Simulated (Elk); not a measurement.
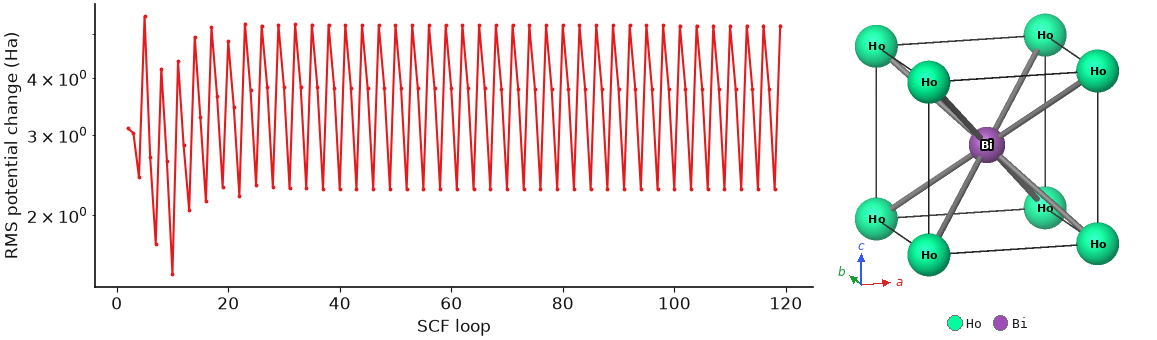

Beside the plot: the structure in its conventional cell.

The plot shows the SCF loops of a calculation: RMS potential change. The target for the potential change is 10⁻⁶ Ha, and the program also tests an averaged energy change.

The run: HoBi (Pm-3m, 2 atoms in the cell; volume scaled by 0.97), by Elk, DFT, PBE, all-electron APW+lo, Dirac cores, scalar-relativistic bands; R·Gmax 8, smearing of 0.054 eV, 8×8×8 k-mesh, collinear spins.

Question: Did the calculation converge?

Answer: Not converged after 120 loops. The potential change never comes down: it stays between about 1.5 and 5.

Cost: the Elk run behind this (2 atoms in its input) lasted 14 min of wall time on one thread of Arm Neoverse N1. Command: `OMP_NUM_THREADS=1 elk`. The host was shared, so the time is rough.
